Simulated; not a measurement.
## O_i (6-fold void) (+1) in a 120-atom cell of Ga2O3 (C2/m)

How does the lattice of Ga2O3 (C2/m) respond to O_i (6-fold void) at charge +1, and which states lie at the filling edge? The model is a cell of 120 host atoms with 1 O put in.

Calculated with an electronic-structure code; plane-wave PAW DFT, r2SCAN; relaxation and single points of a defect supercell at fixed charge in a uniform background.

In doubt: warnings of the run leave room for a lower electronic state (step 2), so energies may not be the lowest and differences between runs may mislead.

**1. Set-up**

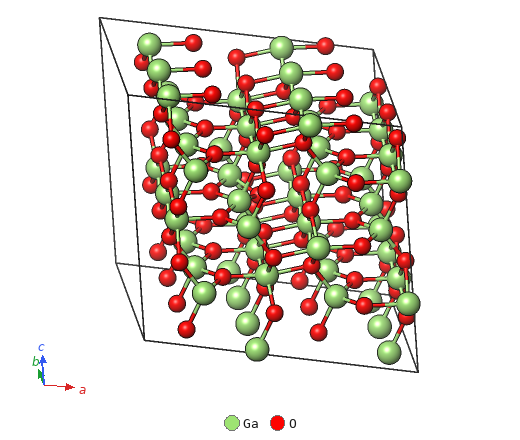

The cell as given, slightly off an axis (gallium green, oxygen red). Some periodic images of atoms are drawn too.

The cell holds 121 atoms: 48 Ga and 73 O. Cell: a = 12.253 Å, b = 9.117 Å, c = 11.616 Å, α = 90.0°, β = 103.8°, γ = 90.0°. It derives from Ga2O3 (space group C2/m). Nearest the centre at fractional (0.678, 0.667, 0.380): O121 at 0.00 Å, O96 at 1.90 Å, O56 at 1.90 Å, Ga88 at 1.90 Å, Ga48 at 1.90 Å, O100 at 1.90 Å, O90 at 2.11 Å, Ga84 at 2.55 Å. The cell carries charge +1.

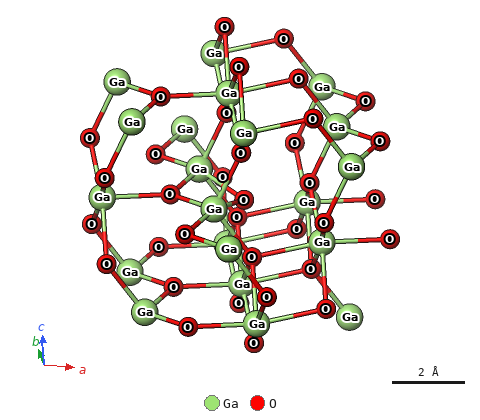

The atoms within 5 Å of the centre.

Screening for the image-charge correction: ε∞ = (4.07, 4.18, 4.18), ε0 = principal values (10.78, 10.83, 13.86), computed on the host (DFPT, PBEsol, on the r2SCAN cell), and a cell off the functional's own equilibrium shifts the ionic part.

The cell's shortest repeat is 9.1 Å.

The run is spin-polarised, with the moment locked to 1 μB.

**2. Relaxing the atoms, r2SCAN**

Random displacements of about 0.05 Å break the site symmetry at the start, so that the relaxation can reach a distorted minimum if there is one. Forces are taken at one point at (¼, ¼, ¼). The cell holds 1 electron fewer than the neutral one, with a uniform background that keeps it neutral on the whole. The electron count is odd, so at least one spin is unpaired; this run locks the moment at 1 μB.

File qp1_M1.relax/input.yaml:

```yaml
crystal:
  lattice:
    - [12.25319083, 0.0, -0.00523009]
    - [0.0, 3.03896096, 0.0]
    - [-1.38346229, 0.0, 5.64095242]
  atoms:
    - { symbol: Ga, position: [0.34129147, 0.0, 0.68554557] }
    - { symbol: Ga, position: [0.84129147, 0.5, 0.68554557] }
    - { symbol: Ga, position: [0.15870853, 0.5, 0.31445443] }
    - { symbol: Ga, position: [0.65870853, 0.0, 0.31445443] }
    - { symbol: Ga, position: [0.4094761, 0.5, 0.2051927] }
    - { symbol: Ga, position: [0.9094761, 0.0, 0.2051927] }
    - { symbol: Ga, position: [0.0905239, 0.0, 0.7948073] }
    - { symbol: Ga, position: [0.5905239, 0.5, 0.7948073] }
    - { symbol: O, position: [0.003746, 0.5, 0.74380369] }
    - { symbol: O, position: [0.503746, 0.0, 0.74380369] }
    - { symbol: O, position: [0.496254, 0.0, 0.25619631] }
    - { symbol: O, position: [0.996254, 0.5, 0.25619631] }
    - { symbol: O, position: [0.32666853, 0.5, 0.43647625] }
    - { symbol: O, position: [0.82666853, 0.0, 0.43647625] }
    - { symbol: O, position: [0.17333147, 0.0, 0.56352375] }
    - { symbol: O, position: [0.67333147, 0.5, 0.56352375] }
    - { symbol: O, position: [0.16419004, 0.0, 0.10911846] }
    - { symbol: O, position: [0.66419004, 0.5, 0.10911846] }
    - { symbol: O, position: [0.33580996, 0.5, 0.89088154] }
    - { symbol: O, position: [0.83580996, 0.0, 0.89088154] }
  supercell: [1, 3, 2]
  defects:
    - { interstitial: { symbol: O, position: [0.677995, 0.666667, 0.38046] } }
total_charge: 1
basis:
  ecutwfc: 500
  xc_grid: 2
hamiltonian:
  xc: r2scan
  pseudopotentials: { kind: paw, paw: { folder: soft_1 } }
kpoints:
  mp_grid: { grid: [1, 1, 1], shift: [0.25, 0.25, 0.25] }
magnetization:
  spin_polarized: true
  initial_magnetization: 1
  spin_locking: { lock_magnetization: hard }
scf:
  occupations: { method: fixed }
  max_iter: 60
output:
  forces: true
  charged_corrections:
    epsilon: [4.07, 4.18, 4.18]
    static_epsilon: [[11.02, 0.0, -0.83], [0.0, 10.83, 0.0], [-0.83, 0.0, 13.62]]
relax:
  f_tol: 0.02
  max_steps: 80
  random_displacement: { amplitude: 0.05, seed: 2063 }
checkpoint:
  write: "../qp1_M1.relax.run"
  compress: false
  write_wavefunctions: true
  write_every: 100000
```

On the command line:

```
> dft run input.yaml --threads 32 --pin off --max-ram 56524MiB --backend cuda --events-out ev --progress --plain --runs-dir out --max-vram 78GiB
```

Output:

```text
[... repeated set-up lines and file paths are left out, and long positions are rounded to six places ...]
Warning: This run holds its total moment fixed (magnetization.spin_locking.lock_magnetization: hard) and mixes its density by anderson or broyden (scf.mixing.algorithm, typed or taken by auto). Slabs  [...]
Engine: dft, aarch64-unknown-linux-gnu
[...]
Pseudopotential: Ga, paw, valence charge 13, recommended cutoff 500 eV (meta_gga), soft_1/Ga.paw
Pseudopotential: O, paw, valence charge 6, recommended cutoff 500 eV (meta_gga), soft_1/O.paw
Functional definition: r2SCAN
[...]
Crystal: 121 atoms, lattice volume = 1260.180 Å³
Basis set: ecut = 500 eV, 32007 PW (Γ), exchange–correlation on 180×144×180 points (8 copies of the dense FFT grid, shifted against one another)
Bands: 652, of which v1, the nominal top of the filled ones, is band 531 counted from 1 (530 counted from 0)
[...]
relax step   1: F+E_penalty+E_count = -223499.89093017 eV  Δ(F+E_penalty+E_count) = +0.000e0 eV  max|allowed force component| = 2.692e0 eV/Å  Δτ_max = 0.0000 Å  (19 SCF iters, dr2 threshold 1.00e-5 eV [...]
[... the SCF cycles and remarks between the steps are left out from here to the last step ...]
relax step   7: F+E_penalty+E_count = -223505.46950802 eV  Δ(F+E_penalty+E_count) = -6.027e-1 eV  max|allowed force component| = 3.070e0 eV/Å  Δτ_max = 0.1955 Å  (12 SCF iters, dr2 threshold 1.00e-4 e [...]
relax step  10: F+E_penalty+E_count = -223506.42398187 eV  Δ(F+E_penalty+E_count) = -3.695e-1 eV  max|allowed force component| = 1.009e0 eV/Å  Δτ_max = 0.0964 Å  (13 SCF iters, accepted)
[...]
relax step  13: F+E_penalty+E_count = -223506.50379197 eV  Δ(F+E_penalty+E_count) = -1.212e-2 eV  max|allowed force component| = 8.439e-2 eV/Å  Δτ_max = 0.0154 Å  (11 SCF iters, accepted)
[...]
SCF 15 converged in 3 iterations: F = -223506.505376 eV  dr2 = 4.07e-8
[...]
SCF converged after 2 iterations
[...]
```

The job ended after 32 s (1 × NVIDIA GB200 with 32 threads of Arm Neoverse V2, shared host; peak memory 4.1 GiB; 1.8 min of CPU time).

The steps of the relaxation:

| step | energy less that of the first step (eV) | largest force component (eV/Å) |
| --- | --- | --- |
| 1 | 0.0000 | 2.6922 |
| 2 | -2.9740 | 1.5489 |
| 3 | -4.2164 | 0.5497 |
| 4 | -4.4546 | 0.4957 |
| 5 | -4.6561 | 1.1079 |
| 6 | -4.9758 | 1.5421 |
| 7 | -5.5786 | 3.0704 |
| 8 | -6.1635 | 1.9160 |
| 9 | -5.8695 | 8.0150 |
| 10 | -6.5331 | 1.0090 |
| 11 | -6.6007 | 0.2505 |
| 12 | -6.6003 | 0.2424 |
| 13 | -6.6129 | 0.0844 |
| 14 | -6.6144 | 0.0184 |
| 15 | -6.6144 | 0.0185 |

Relaxation steps 9, 12 were tried and not accepted.

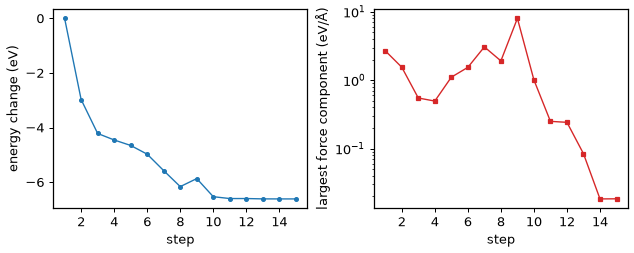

Energy and largest force along the relaxation.

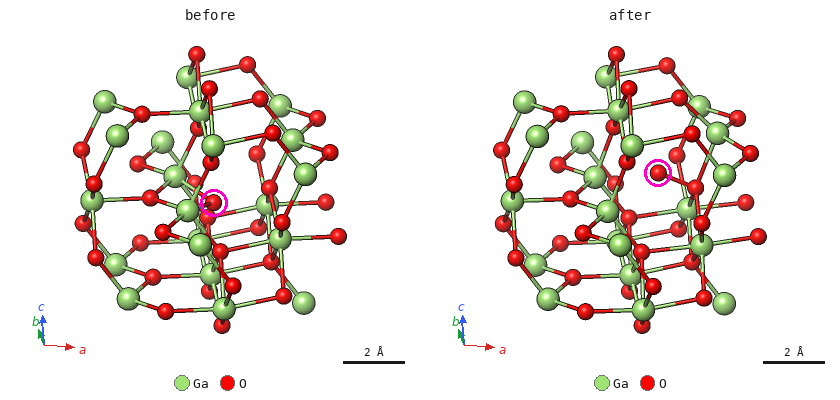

Before and after: the atoms that start within 5 Å of the centre. O121, which moves most, is ringed if it is among them.

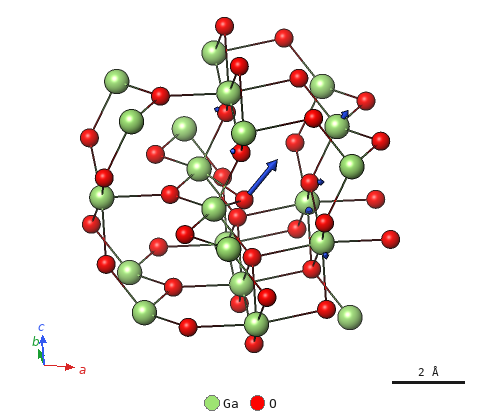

Displacements in the relaxation from the typed sites near the centre, scaled, the mean shift taken out; the longest in the cell stands for 1.30 Å.

The atoms that moved most (Å, from the sites as typed, ahead of the random displacement, the mean shift of all atoms taken out):

| atom | dx | dy | dz | length |
| --- | --- | --- | --- | --- |
| O121 | 0.626 | 0.002 | 1.144 | 1.304 |
| Ga106 | 0.112 | -0.002 | 0.265 | 0.288 |
| Ga82 | 0.072 | 0.100 | -0.175 | 0.214 |
| Ga42 | 0.072 | -0.100 | -0.172 | 0.211 |
| O100 | 0.200 | 0.000 | 0.041 | 0.205 |
| O118 | -0.149 | 0.038 | 0.020 | 0.155 |
| O78 | -0.148 | -0.034 | 0.021 | 0.153 |
| Ga104 | -0.060 | 0.001 | 0.033 | 0.069 |

The largest force component ends at 0.0185 eV/Å, within the tolerance of 0.02 eV/Å. The energy fell by 6.61 eV, counted from the randomly displaced start.

Neighbours of O121 at the end:

| atom | distance (Å) |
| --- | --- |
| O100 | 1.379 |
| O118 | 2.271 |
| O78 | 2.271 |
| Ga106 | 2.358 |
| Ga48 | 2.511 |
| Ga88 | 2.512 |
| Ga104 | 2.626 |
| O114 | 2.717 |
| O96 | 2.752 |
| O56 | 2.753 |

Among the atoms that came to bonding distance: O100–O121 1.38 Å (from 1.90).

**3. Levels and charges at this geometry**

Defect states can disperse in a cell of this size, so the energy is taken again at a 2×2×2 shifted mesh, on the relaxed structure. This run also reports how far each state near the gap is spread, and the spin density at the nuclei.

The sampling is now a 2×2×2 shifted mesh.

File qp1_M1.point/input.yaml:

```yaml
crystal:
  checkpoint: "../qp1_M1.relax.run"
  host: checkpoint
total_charge: 1
basis:
  ecutwfc: 500
  xc_grid: 2
hamiltonian:
  xc: r2scan
  pseudopotentials: { kind: paw, paw: { folder: soft_1 } }
kpoints:
  mp_grid: { grid: [2, 2, 2], shift: [0.5, 0.5, 0.5] }
magnetization:
  spin_polarized: true
  initial_magnetization: 1
  spin_locking: { lock_magnetization: hard }
scf:
  occupations: { method: fermi_dirac, width: 0.01 }
  max_iter: 60
output:
  forces: true
  eigenvalues: true
  charged_corrections:
    epsilon: [4.07, 4.18, 4.18]
    static_epsilon: [[11.02, 0.0, -0.83], [0.0, 10.83, 0.0], [-0.83, 0.0, 13.62]]
    defect_position: [0.677995, 0.666667, 0.38046]
  eigenstates: { localisation: true }
  populations: true
  efg: {}
  band_densities: [{ bands: [v1, v1] }, { bands: [c1, c1] }]
  write_density: true
  write_potential: true
  volumetric_format: npy
  elf: true
checkpoint:
  read: "../qp1_M1.relax.run"
  write: "../qp1_M1.point.run"
  compress: false
  write_wavefunctions: false
  write_every: 100000
```

Output:

```text
[...]
crystal.checkpoint: the structure is that of <dir>, a `relax` run, at its step 15: its result, under r2scan at a charge of 1 e; 121 atoms read, 0 with a starting moment; crystal.structure_sha256 for t [...]
[...]
Crystal: 121 atoms, lattice volume = 1260.180 Å³
Basis set: ecut = 500 eV, 32007 PW (Γ), exchange–correlation on 180×144×180 points (8 copies of the dense FFT grid, shifted against one another)
Bands: 652, of which v1, the nominal top of the filled ones, is band 531 counted from 1 (530 counted from 0)
[...]
k-points: 4 of 8 (time reversal used)
[...]
SCF iter   1: F=—  HF=-223506.492343 eV  |F-HF|=—  |Δ(HF+E_count)|=         —  Δρ=3.86e-5 (↑3.44e-5 ↓3.86e-5)  dr2=1.80e-5  dr2_τ=3.55e-7  dr2_m=1.16e-6  M=1.000 μB ∫|m|=1.147 μB  β_m=1.20  ethr=2.87e [...]
[...]
SCF 1 converged in 5 iterations: F = -223506.493766 eV  dr2 = 2.64e-8
[...]
SCF converged after 5 iterations
[...]
--- Löwdin populations: 121 sites ---
[...]
spilling = 0.002666 (of n_electrons = 1061.000000)
--- Band densities, each state counted as filled ---
[...]
```

It took 17 s on 1 × NVIDIA GB200 with 32 threads; peak memory 5.5 GiB; 4.5 min of CPU time.

Under r2SCAN at a 2×2×2 shifted mesh the largest force component on this structure is 0.02 eV/Å.

States next to the filling edge at the first k-point, on the run's own zero (eigenstates.tsv). The participation number counts the atoms that a state is spread over, of 121; bands count from 0.

| spin | band | energy (eV) | occupation | participation | largest share on | share |
| --- | --- | --- | --- | --- | --- | --- |
| down | 524 | 7.606 | 1.00 | 19.6 | O110 | 0.12 |
| down | 525 | 7.614 | 1.00 | 20.1 | O29 | 0.11 |
| down | 526 | 7.646 | 1.00 | 31.5 | O121 | 0.08 |
| down | 527 | 7.676 | 1.00 | 19.3 | O70 | 0.09 |
| down | 528 | 7.704 | 1.00 | 44.7 | O19 | 0.05 |
| down | 529 | 7.771 | 1.00 | 16.1 | O121 | 0.14 |
| down | 530 | 9.051 | 0.00 | 3.2 | O121 | 0.51 |
| down | 531 | 11.675 | 0.00 | 116.9 | Ga106 | 0.01 |
| down | 532 | 12.458 | 0.00 | 115.1 | Ga106 | 0.01 |
| down | 533 | 12.623 | 0.00 | 115.3 | Ga106 | 0.02 |
| down | 534 | 13.287 | 0.00 | 103.1 | Ga106 | 0.03 |
| up | 525 | 7.604 | 1.00 | 18.3 | O110 | 0.12 |
| up | 526 | 7.613 | 1.00 | 29.9 | O29 | 0.08 |
| up | 527 | 7.622 | 1.00 | 38.5 | O12 | 0.07 |
| up | 528 | 7.677 | 1.00 | 22.8 | O110 | 0.09 |
| up | 529 | 7.689 | 1.00 | 25.2 | O71 | 0.08 |
| up | 530 | 7.707 | 1.00 | 47.6 | O39 | 0.05 |
| up | 531 | 11.668 | 0.00 | 116.8 | Ga106 | 0.02 |
| up | 532 | 12.444 | 0.00 | 114.9 | O100 | 0.01 |
| up | 533 | 12.612 | 0.00 | 115.2 | Ga106 | 0.02 |
| up | 534 | 13.276 | 0.00 | 101.4 | Ga106 | 0.03 |
| up | 535 | 13.522 | 0.00 | 24.8 | O121 | 0.13 |

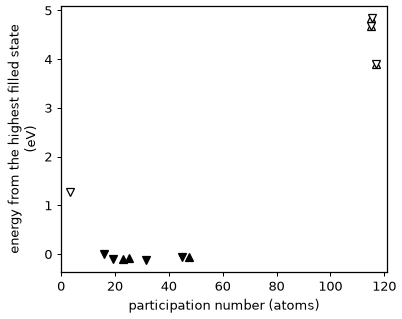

States next to the filling edge at the first k-point: energy against spread. Filled marks are occupied, open marks empty; triangles up and down are the spins.

Under r2SCAN at the first k-point of a 2×2×2 shifted mesh, the highest filled state is spin down, spread over 16 of 121 atoms, and the lowest empty one, 1.28 eV above it, is spin down, spread over 3 of 121 atoms.

The largest moments in the atoms' spheres: O121 0.40, O100 0.11, O78 0.11, O118 0.11, O71 0.01, O31 0.01 μB.

Isotropic hyperfine couplings from the contact spin densities (Fermi contact term with core polarisation, no dipolar part), the largest:

| atom | isotope | distance from the centre (Å) | contact spin density (e/Å³) | A (MHz) |
| --- | --- | --- | --- | --- |
| O121 | 17O | 1.31 | 0.655 | -58.8 |
| O78 | 17O | 2.65 | 0.326 | -29.2 |
| O118 | 17O | 2.65 | 0.322 | -28.9 |
| Ga104 | 69Ga | 3.33 | -0.157 | -25.0 |
| O100 | 17O | 2.11 | 0.245 | -22.0 |
| Ga48 | 69Ga | 1.89 | -0.132 | -21.0 |
| Ga88 | 69Ga | 1.89 | -0.130 | -20.8 |
| Ga42 | 69Ga | 2.78 | 0.0982 | 15.7 |
| Ga82 | 69Ga | 2.78 | 0.0973 | 15.5 |
| Ga24 | 69Ga | 4.51 | -0.0395 | -6.3 |

From the caveats of place-levels on the r2SCAN run of this state at a 2×2×2 shifted mesh, each cut to its opening words:

- charge +1 (1 μB): its displacements don't fall off away from the defect: farther atoms stand 0.019 Å off the host's places
- charge +1 (1 μB): flagged: stability check not made

**4. Summary of results**

| Quantity | Value |
| --- | --- |
| charge | +1 |
| total moment | 1.00 μB, locked in the input |
| energy gained in the first finished relaxation of this state as set up | 6.61 eV, from the start as set up |
| largest displacement from the places given at the start | 1.30 Å |
| neighbours of O121 | O 1.38, O 2.27, O 2.27, Ga 2.36, Ga 2.51, Ga 2.51 Å |
| correction by place-levels, image charge and alignment (r2SCAN) | 0.23 eV |
| highest filled state at the first k-point | spin down, spread over 16 of 121 atoms |
| lowest empty state at the first k-point | 1.28 eV above it, spin down, spread over 3 of 121 atoms |
| largest moment in an atom's sphere | 0.40 μB on O121 |
| largest contact hyperfine coupling | -59 MHz (17O, O121) |

At charge +1 the cell relaxes by 6.61 eV from its start (a figure that depends in part on that start) in its first finished relaxation; after the last one (r2SCAN) atoms stand up to 1.30 Å from the places given at the start; at the first k-point the highest filled state is spread over 16 of 121 atoms and the lowest empty one lies 1.28 eV above it. place-levels (r2SCAN) holds charge +1 at 1 μB, and puts (+1/0) at 0.49 eV above the valence top, with a gap of 3.04 eV. The energy fell by 6.614 eV from the randomly displaced start; against the sites as typed, O121 ends farthest off, by 1.30 Å, once the mean shift is taken out. O121 ends 1.31 Å from where it was put, so the defect's name tells the start alone. Against a neutral run at the same places, place-levels reads the difference in charge as narrow (0.60 Å where it is widest against the cell, wide from 1.58 Å); the carrier so read can be that of either run. Keep in mind: r2SCAN makes the gap too small and tends to spread out bound carriers.

[Logs are printed without paths, hosts, clocks, repeated set-up lines and the standing remarks that a program may print on its own settings, such as how far it seeks lower states.]

[Hosts, paths, dates, database ids (printed as entryN), source tags and the programs' standing remarks are cut or masked in the printed files.]

[A defect's name tells the site on which it was built; relaxed atoms can leave that site.]

[For some hosts the program warned that the k-mesh of the response run may be too coarse for force constants and the static dielectric constant; such warnings are not shown here.]
